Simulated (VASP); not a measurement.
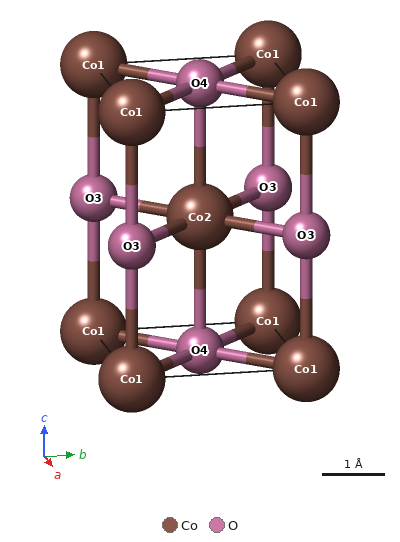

**Figure 1.** The input geometry (ball-and-stick view of the cell of the calculation, seen slightly off an axis; atoms are numbered from 1 in the order of the input). An atom can appear more than once, as a periodic image.

**Band-structure run, with input and output: CoO (part 1 of 2)**

The run: band-structure run of CoO (4 atoms in the cell). Method and program: Kohn-Sham DFT of a periodic cell, PBE, spin-orbit coupling, VASP PAW PBE potentials, recommended (VASP 6.6.1).

The structure derives from an entry of the Crystallography Open Database.

OSZICAR:
```
N       E                     dE             d eps       ncg     rms          rms(c)
DAV:   1     0.309229525268E+03    0.30923E+03   -0.13418E+04 13704   0.170E+03
DAV:   2     0.161432269738E+02   -0.29309E+03   -0.26817E+03 13848   0.412E+02
DAV:   3    -0.289862550379E+02   -0.45129E+02   -0.41973E+02 15380   0.176E+02
DAV:   4    -0.311825835667E+02   -0.21963E+01   -0.21530E+01 16064   0.403E+01
DAV:   5    -0.312389876802E+02   -0.56404E-01   -0.56255E-01 17260   0.611E+00    0.219E+01
RMM:   6    -0.287433375647E+02    0.24957E+01   -0.32137E+01 14601   0.579E+01    0.288E+01
RMM:   7    -0.261637465821E+02    0.25796E+01   -0.87317E+00 13828   0.324E+01    0.980E+00
RMM:   8    -0.261170244310E+02    0.46722E-01   -0.32692E-01 15691   0.451E+00    0.543E+00
RMM:   9    -0.260545053112E+02    0.62519E-01   -0.16655E-01 15390   0.312E+00    0.185E+00
RMM:  10    -0.260922986835E+02   -0.37793E-01   -0.40871E-02 15115   0.217E+00    0.122E+00
RMM:  11    -0.260938439772E+02   -0.15453E-02   -0.84729E-03 15716   0.869E-01    0.792E-01
RMM:  12    -0.260888803284E+02    0.49636E-02   -0.55134E-03 15562   0.662E-01    0.605E-01
RMM:  13    -0.260853057379E+02    0.35746E-02   -0.47122E-03 15743   0.612E-01    0.109E-01
RMM:  14    -0.260854460650E+02   -0.14033E-03   -0.30205E-03 15648   0.462E-01    0.767E-02
RMM:  15    -0.260853843026E+02    0.61762E-04   -0.22094E-03 15793   0.382E-01    0.444E-02
RMM:  16    -0.260854622499E+02   -0.77947E-04   -0.20172E-03 16360   0.352E-01    0.336E-02
RMM:  17    -0.260854322811E+02    0.29969E-04   -0.22504E-03 16728   0.348E-01    0.217E-02
RMM:  18    -0.260853678500E+02    0.64431E-04   -0.12809E-03 16130   0.265E-01    0.136E-02
RMM:  19    -0.260853478401E+02    0.20010E-04   -0.44059E-04 15387   0.169E-01    0.906E-03
RMM:  20    -0.260853386992E+02    0.91409E-05   -0.24596E-04 15582   0.123E-01    0.709E-03
RMM:  21    -0.260853469320E+02   -0.82328E-05   -0.22608E-04 16028   0.115E-01    0.749E-03
RMM:  22    -0.260853439424E+02    0.29896E-05   -0.31587E-04 16926   0.134E-01    0.652E-03
RMM:  23    -0.260853431200E+02    0.82232E-06   -0.25534E-04 16486   0.124E-01    0.553E-03
RMM:  24    -0.260853396249E+02    0.34952E-05   -0.19663E-04 16484   0.107E-01    0.476E-03
RMM:  25    -0.260853323100E+02    0.73149E-05   -0.92255E-05 15795   0.767E-02    0.245E-03
RMM:  26    -0.260853316788E+02    0.63113E-06   -0.23558E-05 14926   0.408E-02    0.202E-03
RMM:  27    -0.260853309761E+02    0.70272E-06   -0.14781E-05 15118   0.304E-02    0.113E-03
RMM:  28    -0.260853307349E+02    0.24123E-06   -0.42943E-06 14978   0.189E-02    0.752E-04
RMM:  29    -0.260853307307E+02    0.41755E-08   -0.21064E-06 15037   0.119E-02    0.711E-04
RMM:  30    -0.260853306834E+02    0.47290E-07   -0.22571E-06 15491   0.121E-02    0.499E-04
RMM:  31    -0.260853306403E+02    0.43124E-07   -0.12380E-06 15230   0.931E-03    0.393E-04
RMM:  32    -0.260853306476E+02   -0.73333E-08   -0.77972E-07 14794   0.768E-03
   1 F= -.26085331E+02 E0= -.26084729E+02  d E =-.120309E-02  mag=     0.0000    -0.0000    -0.0000
       N       E                     dE             ncg
DAV:   1     0.602939273101E+05   -0.61523E+05    13648
DAV:   2     0.183955583816E+05   -0.41898E+05    13944
DAV:   3     0.124109016527E+05   -0.59847E+04    15256
DAV:   4     0.121094222678E+05   -0.30148E+03    15716
DAV:   5     0.121016263657E+05   -0.77959E+01    18876
DAV:   6     0.121014092937E+05   -0.21707E+00    16584
DAV:   7     0.121013971209E+05   -0.12173E-01    19608
DAV:   8     0.121013970280E+05   -0.92937E-04    16596
DAV:   9     0.121013970260E+05   -0.20011E-05    13264
DAV:  10     0.121013970258E+05   -0.22146E-06     9292
DAV:  11     0.121013970257E+05   -0.94769E-07     8588
       N       E                     dE             ncg
DAV:   1     0.118348986817E+06   -0.24806E+05     2216
DAV:   2     0.111677554862E+06   -0.66714E+04     2228
DAV:   3     0.110713996392E+06   -0.96356E+03     2404
DAV:   4     0.110668698698E+06   -0.45298E+02     2576
DAV:   5     0.110667461274E+06   -0.12374E+01     2912
DAV:   6     0.110667410013E+06   -0.51262E-01     2888
DAV:   7     0.110667407877E+06   -0.21352E-02     3004
DAV:   8     0.110667407859E+06   -0.18266E-04     2900
DAV:   9     0.110667407859E+06   -0.31329E-06     2196
DAV:  10     0.110667407859E+06   -0.26135E-07     1584
```

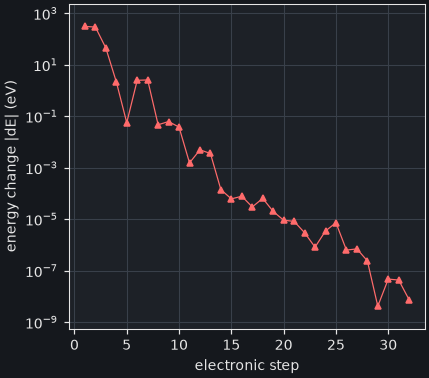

**Figure 2.** Convergence of the self-consistent field: energy change |dE| against the electronic step. It takes 32 electronic steps. The density is held fixed in the first few steps, and dE rises again when its update begins.

Parts of OUTCAR:
```
SYSTEM = CoO
   PREC = Accurate
   ENCUT = 520
   EDIFF = 1E-7
   ISMEAR = 0
   LREAL = .False.
   LASPH = .True.
   NELM = 120
   ISIF = 2
   LORBIT = 11
   LSORBIT = .True.
   GGA = PE

 ion  position               nearest neighbor table
   1  0.000  0.000  0.000-   4 2.06   4 2.06   4 2.06   4 2.06   3 2.26   3 2.26   2 3.06   2 3.06
                             2 3.06   2 3.06   2 3.06   2 3.06   2 3.06   2 3.06
   2  0.500  0.500  0.500-   3 2.06   3 2.06   3 2.06   3 2.06   4 2.26   4 2.26   1 3.06   1 3.06
                             1 3.06   1 3.06   1 3.06   1 3.06   1 3.06   1 3.06
   3  0.000  0.000  0.500-   2 2.06   2 2.06   2 2.06   2 2.06   1 2.26   1 2.26
   4  0.500  0.500  0.000-   1 2.06   1 2.06   1 2.06   1 2.06   2 2.26   2 2.26

  LATTYP: Found a simple tetragonal cell.
 ALAT       =     2.9098847049
 C/A-ratio  =     1.5534435905

  Lattice vectors:

 A1 = (   0.0000000000,   2.0575992073,  -2.0575992073)
 A2 = (   0.0000000000,   2.0575992073,   2.0575992073)
 A3 = (   4.5203417438,   0.0000000000,   0.0000000000)

Analysis of symmetry for initial positions (statically):
=====================================================================
 Subroutine PRICEL returns following result:

  LATTYP: Found a body centered tetragonal cell.
 ALAT       =     2.9098847049
 C/A-ratio  =     1.5534435905

  Lattice vectors:

 A1 = (  -2.2601708719,   0.0000000000,  -2.0575992073)
 A2 = (  -2.2601708719,   0.0000000000,   2.0575992073)
 A3 = (   2.2601708719,   2.0575992073,   0.0000000000)

   2 primitive cells build up your supercell.

 Routine SETGRP: Setting up the symmetry group for a
 simple tetragonal supercell.

 Subroutine GETGRP returns: Found 16 space group operations
 (whereof 16 operations were pure point group operations)
 out of a pool of 16 trial point group operations.

The static configuration has the point symmetry D_4h.

Analysis of symmetry for dynamics (positions and initial velocities):
=====================================================================
 Subroutine PRICEL returns following result:

  LATTYP: Found a body centered tetragonal cell.
 ALAT       =     2.9098847049
 C/A-ratio  =     1.5534435905

  Lattice vectors:

 A1 = (  -2.2601708719,   0.0000000000,  -2.0575992073)
 A2 = (  -2.2601708719,   0.0000000000,   2.0575992073)
 A3 = (   2.2601708719,   2.0575992073,   0.0000000000)

   2 primitive cells build up your supercell.

 Routine SETGRP: Setting up the symmetry group for a
 simple tetragonal supercell.

 Subroutine GETGRP returns: Found 16 space group operations
 (whereof 16 operations were pure point group operations)
 out of a pool of 16 trial point group operations.

The dynamic configuration has the point symmetry D_4h.

Analysis of structural, dynamic, and magnetic symmetry:
=====================================================================
 Subroutine PRICEL returns:
 Original cell was already a primitive cell.

 Routine SETGRP: Setting up the symmetry group for a
 simple tetragonal supercell.

 Subroutine GETGRP returns: Found  8 space group operations
 (whereof  4 operations were pure point group operations)
 out of a pool of 16 trial point group operations.

The overall configuration has the point symmetry C_2h.
 The point group associated with its full space group is D_2h.

 Subroutine INISYM returns: Found  8 space group operations
 (whereof  4 operations are pure point group operations),
 and found     1 'primitive' translations

----------------------------------------------------------------------------------------

                                     Primitive cell

  volume of cell :      38.2757

  direct lattice vectors                    reciprocal lattice vectors
     0.000000000  2.057599207 -2.057599207     0.000000000  0.243001649 -0.243001649
     0.000000000  2.057599207  2.057599207     0.000000000  0.243001649  0.243001649
     4.520341744  0.000000000  0.000000000     0.221222212  0.000000000  0.000000000

  length of vectors
     2.909884705  2.909884705  4.520341744     0.343656227  0.343656227  0.221222212

  position of ions in fractional coordinates (direct lattice)
     0.000000000  0.000000000  0.000000000
     0.500000000  0.500000000  0.500000000
     0.000000000  0.000000000  0.500000000
     0.500000000  0.500000000  0.000000000

  ion indices of the primitive-cell ions
   primitive index   ion index
                 1           1
                 2           2
                 3           3
                 4           4

----------------------------------------------------------------------------------------

 KPOINTS: Automatic mesh

Automatic generation of k-mesh.
 Grid dimensions read from file:
 generate k-points for:   10   10    8

 Generating k-lattice:

  Cartesian coordinates                     Fractional coordinates (reciprocal lattice)
     0.000000000  0.024300165 -0.024300165     0.100000000  0.000000000  0.000000000
     0.000000000  0.024300165  0.024300165     0.000000000  0.100000000  0.000000000
     0.027652777  0.000000000  0.000000000     0.000000000  0.000000000  0.125000000

  Length of vectors
     0.034365623  0.034365623  0.027652777

  Shift w.r.t. Gamma in fractional coordinates (k-lattice)
     0.000000000  0.000000000  0.000000000

 Subroutine IBZKPT returns following result:
 ===========================================

 Found    155 irreducible k-points:

 Following reciprocal coordinates:
            Coordinates               Weight
  0.000000  0.000000  0.000000      1.000000
  0.100000  0.000000  0.000000      4.000000
  0.200000  0.000000  0.000000      4.000000
  0.300000  0.000000  0.000000      4.000000
  0.400000  0.000000  0.000000      4.000000
  0.500000  0.000000  0.000000      2.000000
  0.100000  0.100000  0.000000      2.000000
 -0.100000  0.100000  0.000000      2.000000
  0.200000  0.100000  0.000000      4.000000
 -0.100000  0.200000  0.000000      4.000000
  0.300000  0.100000  0.000000      4.000000
 -0.100000  0.300000  0.000000      4.000000
  0.400000  0.100000  0.000000      4.000000
 -0.100000  0.400000  0.000000      4.000000
  0.500000  0.100000  0.000000      4.000000
  0.200000  0.200000  0.000000      2.000000
 -0.200000  0.200000  0.000000      2.000000
  0.300000  0.200000  0.000000      4.000000
 -0.200000  0.300000  0.000000      4.000000
  0.400000  0.200000  0.000000      4.000000
 -0.200000  0.400000  0.000000      4.000000
  0.500000  0.200000  0.000000      4.000000
  0.300000  0.300000  0.000000      2.000000
 -0.300000  0.300000  0.000000      2.000000
 [... further k-points ...]
   k-points           NKPTS =    155   k-points in BZ     NKDIM =    155   number of bands    NBANDS=     44
   number of dos      NEDOS =    301   number of ions     NIONS =      4
   total plane-waves  NPLWV =  20736
   dimension x,y,z NGX =    24 NGY =   24 NGZ =   36
   dimension x,y,z NGXF=    48 NGYF=   48 NGZF=   72
   ions per type =               2   2
   NGX,Y,Z   is equivalent  to a cutoff of  13.71, 13.71, 13.24 a.u.
   NGXF,Y,Z  is equivalent  to a cutoff of  27.42, 27.42, 26.48 a.u.
 SYSTEM =  CoO
   PREC   = accura    normal or accurate (medium, high low for compatibility)
   ISTART =      0    job   : 0-new  1-cont  2-samecut
   ICHARG =      2    charge: 1-file 2-atom 10-const
   ISPIN  =      1    spin polarized calculation?
   LNONCOLLINEAR =      T non collinear calculations
   LSORBIT =      T    spin-orbit coupling
   LASPH  =      T    aspherical Exc in radial PAW
   ENCUT  =  520.0 eV  38.22 Ry    6.18 a.u.   5.41  5.41  8.40*2*pi/ulx,y,z
   NELM   =    120;   NELMIN=  2; NELMDL= -5     # of ELM steps
   EDIFF  = 0.1E-06   stopping-criterion for ELM
   LREAL  =      F    real-space projection
   EDIFFG = 0.1E-05   stopping-criterion for IOM
   NSW    =      0    number of steps for IOM
   IBRION =     -1    ionic relax: 0-MD 1-quasi-New 2-CG
   NFREE  =      0    steps in history (QN), initial steepest desc. (CG)
   ISIF   =      2    stress and relaxation
   ISYM   =      2    0-nonsym 1-usesym 2-fastsym
   POTIM  = 0.5000    time-step for ionic-motion
   TEBEG  =    0.0;   TEEND  =   0.0 temperature during run
   PSTRESS=    0.0 pullay stress
   NELECT =      30.0000    total number of electrons
   NUPDOWN=      -1.0000    fix difference up-down
   EMIN   =  10.00;   EMAX   =-10.00  energy-range for DOS
   EFERMI =   0.00;   METHOD = LEGACY
   ISMEAR =     0;   SIGMA  =   0.02  broadening in eV -4-tet -1-fermi 0-gaus
   EFERMI_NEDOS =   21; number of points for ismear=-14 and -15
   IALGO  =     68    algorithm
   IMIX   =      4    mixing-type and parameters
     AMIX     =   0.40;   BMIX     =  1.00
     AMIX_MAG =   1.60;   BMIX_MAG =  1.00
  volume/ion in A,a.u.               =       9.57        64.57
  Fermi-wavevector in a.u.,A,eV,Ry     =   1.509411  2.852374 30.998465  2.278323
  Thomas-Fermi vector in A             =   2.619737
   LORBIT       =     11    0 simple, 1 ext, 2 COOP (PROOUT), +10 PAW based schemes
   GGA     = PE    functional components
   LHFCALC =     F    Hartree Fock is set to
   AEXX    =    0.0000 exact exchange contribution
   IVDW    =     0    specifies the selected vdW correction
   LEPSILON=     F    determine dielectric tensor
   LRPA    =     F    only Hartree local field effects (RPA)
 RMM-DIIS sequential band-by-band and
 Gauss-broadening in eV      SIGMA  =   0.02
  energy-cutoff  :      520.00
  volume of cell :       38.28
 maximum number of plane-waves:      2100
 NGX is ok and might be reduce to    24
   NGX = 11   NGY = 11   NGZ = 17

 number of electron      30.0000001 magnetization       0.0000000      0.0000000      0.0000000

 number of electron      30.0000001 magnetization       0.0000000     -0.0000000      0.0000000

 number of electron      30.0000001 magnetization       0.0000000     -0.0000000     -0.0000000

 number of electron      30.0000001 magnetization      -0.0000000     -0.0000000     -0.0000000

 Free energy of the ion-electron system (eV)
  ---------------------------------------------------
  ext. energy  EPLUGINS =         0.00000000
  ---------------------------------------------------
  free energy    TOTEN  =       -26.08533065 eV

  energy without entropy =      -26.08412756  energy(sigma->0) =      -26.08472910

 E-fermi :   8.0687     XC(G=0): -12.4472     alpha+bet :-13.9633

 val. band max:        8.0669543639   @ k =  -0.1000   0.4000   0.3750
 cond. band min:       8.0703071687   @ k =  -0.1000   0.4000   0.5000
 fundamental gap:      0.0033528048
 Fermi energy:         8.0686873788

 k-point     1 :       0.0000    0.0000    0.0000
  band No.  band energies     occupation
      1     -12.1951      1.00000
      2     -12.1951      1.00000
      3     -11.0582      1.00000
      4     -11.0582      1.00000
      5       1.1874      1.00000
      6       1.1874      1.00000
      7       3.9096      1.00000
      8       3.9096      1.00000
      9       3.9510      1.00000
     10       3.9510      1.00000
     11       4.2347      1.00000
     12       4.2347      1.00000
     13       4.8579      1.00000
     14       4.8579      1.00000
     15       4.8938      1.00000
     16       4.8938      1.00000
     17       5.0983      1.00000
     18       5.0983      1.00000
     19       5.1370      1.00000
     20       5.1370      1.00000
     21       5.3287      1.00000
     22       5.3287      1.00000
     23       5.8768      1.00000
     24       5.8768      1.00000
     25       5.9094      1.00000
     26       5.9094      1.00000
     27       6.3566      1.00000
     28       6.3566      1.00000
     29       7.7124      1.00000
     30       7.7124      1.00000
     31       7.7600      1.00000
     32       7.7600      1.00000
     33       8.2025      0.00000
     34       8.2025      0.00000
     35       8.5996      0.00000
     36       8.5996      0.00000
     37       9.6776      0.00000
     38       9.6776      0.00000
     39      14.5436      0.00000
     40      14.5436      0.00000
     41      17.2956      0.00000
     42      17.2956      0.00000

 k-point     2 :       0.1000    0.0000    0.0000
  band No.  band energies     occupation
      1     -12.1172      1.00000
      2     -12.1172      1.00000
      3     -11.0220      1.00000
      4     -11.0220      1.00000
      5       1.2471      1.00000
      6       1.2471      1.00000
      7       3.2029      1.00000
      8       3.2029      1.00000
      9       3.5351      1.00000
     10       3.5351      1.00000
     11       4.1742      1.00000
     12       4.1742      1.00000
     13       4.4031      1.00000
     14       4.4031      1.00000
     15       4.7030      1.00000
     16       4.7030      1.00000
     17       4.8582      1.00000
     18       4.8582      1.00000
     19       5.4665      1.00000
     20       5.4665      1.00000
     21       5.8395      1.00000
     22       5.8395      1.00000
     23       5.9186      1.00000
     24       5.9186      1.00000
     25       6.0985      1.00000
     26       6.0985      1.00000
     27       6.6304      1.00000
     28       6.6304      1.00000
     29       7.7224      1.00000
     30       7.7224      1.00000
     31       7.7865      1.00000
     32       7.7865      1.00000
     33       8.5175      0.00000
     34       8.5175      0.00000
     35       8.6826      0.00000
     36       8.6826      0.00000
     37      10.1620      0.00000
     38      10.1620      0.00000
     39      14.8668      0.00000
     40      14.8668      0.00000
     41      17.2720      0.00000
     42      17.2720      0.00000
```

The PBE band structure with spin-orbit coupling behind this (4 atoms in its input) took 3.6 min of wall time on 4 MPI ranks of Intel Xeon 6975P-C (Granite Rapids). Launch command: `mpirun -np 4 vasp_ncl > vasp.out`. The host was shared with other jobs, which can slow a run.
